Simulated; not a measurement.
# Cost against accuracy in the optics of Li2HfF6, part 2 of 2

Settings are changed, step by step, from a base run on Li2HfF6.

DFT, r2SCAN, plane-wave PAW, default files, scalar-relativistic, independent-particle optical response without local fields.

So far. Step 5 (Scissors of 1.2 eV): ε∞ goes from 2.34 to 2.24, the least direct gap goes from 8.38 to 9.58 eV, the onset goes from 8.38 to 9.58 eV and the main peak goes from 9.04 to 10.2 eV, at about the same cost.

## Step 6: Scissors of 1.6 eV (continued)

The Im ε, E ∥ x or y has structure finer than the step of the table below, so its rows give means over 1 eV, whole bins alone (the curve runs from 0 to 14 eV). Peaks (eV: height): base run 9.1: 4.61, 13.2: 3.18; scissors of 1.6 eV 10.7: 4.61.

The runs together, line E ∥ x or y. The Im ε, E ∥ x or y by photon energy; means over each step:

```tsv
photon energy (eV)	base run	scissors of 1.6 eV
7	0	0
8	0.0318	0
9	3.06	0
10	1.34	1.08
11	0.928	2.67
12	1.38	1.04
13	2.82	1.00
```

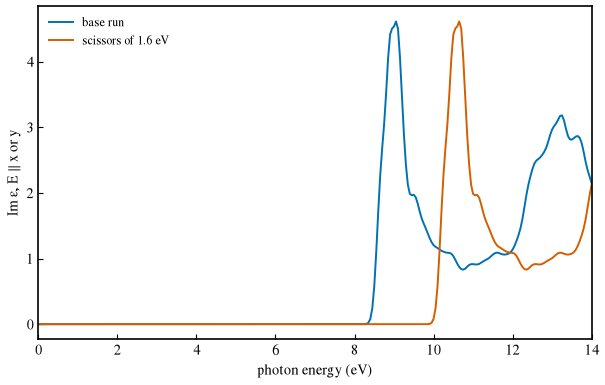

Im ε, E ∥ x or y against photon energy.

ε∞ goes from 2.34 to 2.21, the least direct gap goes from 8.38 to 9.98 eV, the onset goes from 8.38 to 9.98 eV and the main peak goes from 9.04 to 10.6 eV, at about the same cost.

## Step 7: Scissors of 2 eV

input.yaml reads:

```yaml
crystal:
  lattice:
    - [4.9748, 0.0, 0.0]
    - [-2.4874, 4.3083031787, 0.0]
    - [0.0, 0.0, 4.6449]
  atoms:
    - { symbol: Hf, position: [0.0, 0.0, 0.0] }
    - { symbol: F, position: [0.0, 0.6722, 0.7446] }
    - { symbol: F, position: [0.3278, 0.3278, 0.7446] }
    - { symbol: F, position: [0.6722, 0.0, 0.7446] }
    - { symbol: F, position: [0.3278, 0.0, 0.2554] }
    - { symbol: F, position: [0.6722, 0.6722, 0.2554] }
    - { symbol: F, position: [0.0, 0.3278, 0.2554] }
    - { symbol: Li, position: [0.6666666667, 0.3333333333, 0.5] }
    - { symbol: Li, position: [0.3333333333, 0.6666666667, 0.5] }
kpoints:
  mp_grid: { grid: [6, 6, 5] }
scf:
  occupations: { method: fixed }
hamiltonian:
  xc: r2scan
  pseudopotentials: { kind: paw }
output:
  optics:
    e_range: [0, 14]
    de: 0.05
    sigma: 0.1
    scissors: 2.0
    nscf_kmesh: { grid: [6, 6, 5] }
    bands: { spectra_wanted_up_to: 14 }
```

The run is started by

```sh
$ dft run input.yaml --threads 4 --pin off --max-ram 8192MiB --backend cpu --events-out ev --progress --plain --runs-dir out
```

Numbers of over 12 decimals in the logs are rounded to 6 here.

Log:

```text
[...]
Crystal: 9 atoms, lattice volume = 99.554 Å³
Basis set: ecut = 500 eV, 2495 PW (Γ), exchange–correlation on 160×160×144 points (64 copies of the dense FFT grid, shifted against one another)
Bands: 46, of which v1, the nominal top of the filled ones, is band 37 counted from 1 (36 counted from 0)
[...]
k-points: 27 of 180
[...]
SCF 1 converged in 10 iterations: F = -21017.864588 eV  dr2 = 2.59e-12
[...]
SCF converged after 10 iterations
Free energy (F): -21017.864588 eV
[...]
Fermi energy:    2.430656 eV
[...]
(head of the table of spectra)
# eps_inf(xx yy zz) = 2.175425 2.175425 2.191537
# eps_inf_bands = all
# eps_inf_summed_bands(xx yy zz) = 1.961754 1.961754 1.981784
# eps_inf_completed(xx yy zz) = 2.175425 2.175425 2.191537
# k_sum = mesh_cells
# eps2_relative_error = 0.0019
# eps_inf_relative_error = 0.0057
# f_sum_n_eff(xx yy zz) = 23.857501 23.857501 24.066784 of n_electrons = 74.000000
# f_sum_n_eff_momentum_only(xx yy zz) = 19.337947 19.337947 19.478004
# n_bands = 60
# n_bands_set_by = photon_energy
# valid_up_to_ev = 24.600256
# loss_band_truncation_warned_of = loss_summed_bands_zz
# evaluated_top_ev = 87.700000
# all_electron_strengths = true
# band_completion = completed
# lanczos_steps = 9
# wanted_up_to_ev = 14.000000
# change_inside_cells = 0.0008 (estimated)
```

The job ended after 2.2 min (4 threads of AMD EPYC (Zen 3), shared host; peak memory 1.5 GiB; 8.5 min of CPU time).

This step gave:

* electronic dielectric constant ε∞, mean over x, y and z (by symmetry where fewer were run): 2.181
* absorption onset, first axis (α over 10⁴ cm⁻¹, or the direct gap if that lies higher): 10.38 eV
* main peak of Im epsilon, first axis: 11.04 eV
* least direct gap on the mesh: 10.38 eV
* bands summed: 60
* spectra valid up to: 24.60 eV
* electrons in the f-sum: 23.86

The Im ε, E ∥ x or y has structure finer than the step of the table below, so its rows give means over 1 eV, whole bins alone (the curve runs from 0 to 14 eV). Peaks (eV: height): base run 9.1: 4.61, 13.2: 3.18; scissors of 2 eV 11.1: 4.61.

The runs together, line E ∥ x or y. Im ε, E ∥ x or y against photon energy; means over each step:

```tsv
photon energy (eV)	base run	scissors of 2 eV
7	0	0
8	0.0318	0
9	3.06	0
10	1.34	0.0318
11	0.928	3.06
12	1.38	1.34
13	2.82	0.928
```

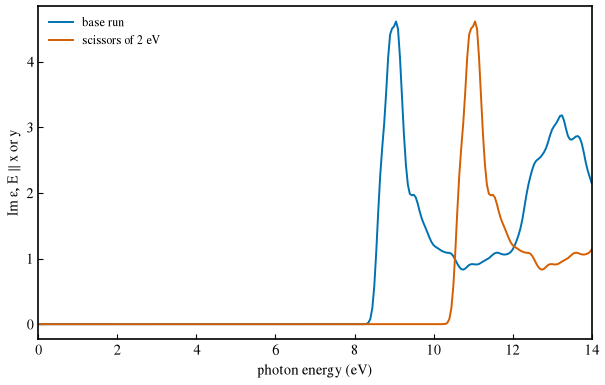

Im ε, E ∥ x or y, plotted against photon energy.

ε∞ goes from 2.34 to 2.18, the least direct gap goes from 8.38 to 10.4 eV, the onset goes from 8.38 to 10.4 eV and the main peak goes from 9.04 to 11.0 eV, at about the same cost.

## Step 8: The ladder

Times are for 4 threads of AMD EPYC (Zen 3), shared host. The series side by side:

```tsv
no.	run	absorption onset, first axis (α over 10⁴ cm⁻¹, or the direct gap if that lies higher) (eV)	main peak of Im epsilon, first axis (eV)	electronic dielectric constant ε∞, mean over x, y and z (by symmetry where fewer were run)	time	memory (GiB)
1	spectrum	8.378	9.045	2.335	2.5 min	1.6
2	scissors of 0.4 eV	8.778	9.445	2.300	2.4 min	1.5
3	scissors of 0.8 eV	9.178	9.845	2.268	2.5 min	1.5
4	scissors of 1.2 eV	9.578	10.24	2.237	2.4 min	1.5
5	scissors of 1.6 eV	9.978	10.64	2.208	2.4 min	1.5
6	scissors of 2 eV	10.38	11.04	2.181	2.2 min	1.5
```

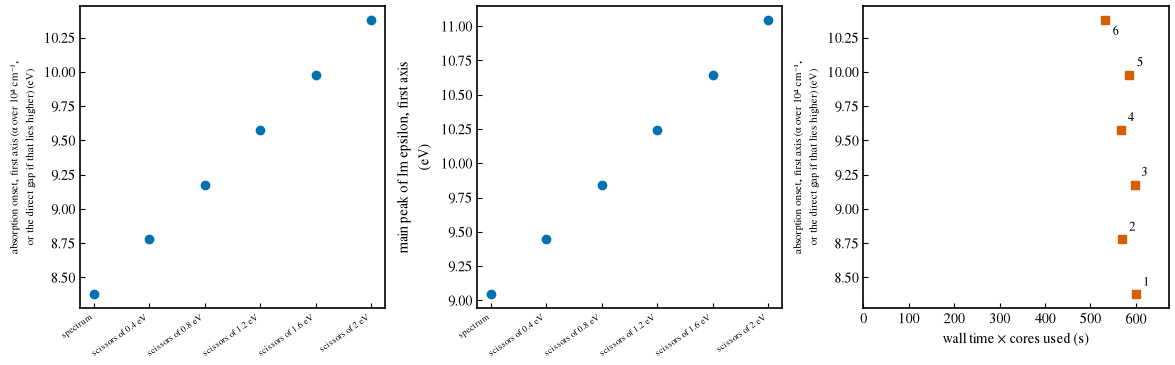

The series as plots; the last panel sets the first result against cost, with the runs numbered as in the table.

## Step 9: Outcome

* electronic dielectric constant ε∞, mean over x, y and z (by symmetry where fewer were run) (independent particles): 2.34
* absorption onset, first axis (α over 10⁴ cm⁻¹, or the direct gap if that lies higher): 8.38 eV
* main peak of Im epsilon, first axis: 9.04 eV

What this shows: ε∞ moves most in “scissors of 2 eV” (-7 %), “scissors of 1.6 eV” (-5 %) and “scissors of 1.2 eV” (-4 %). Absorption passes 10⁴ cm⁻¹ from the direct gap on, 8.38 eV, in the ultraviolet, so the visible is passed. Across the runs of step 8 the absorption onset, first axis (α over 10⁴ cm⁻¹, or the direct gap if that lies higher) runs from 8.38 eV (spectrum) to 10.4 eV (scissors of 2 eV). Excitons and phonon-assisted transitions are missing, and so are local fields; r2SCAN gaps are as a rule too small, which pulls the onset down and ε∞ up. In the base run ε includes the program's bounded estimate of what the bands above those summed add. Spin-orbit coupling is left out although heavy atoms are present.

[Logs are printed without paths, hosts, clocks, repeated set-up lines and the standing remarks that a program may print on its own settings, such as how far it seeks lower states.]

[Hosts, paths, dates, database ids (printed as entryN), source tags and the programs' standing remarks are cut or masked in the printed files.]
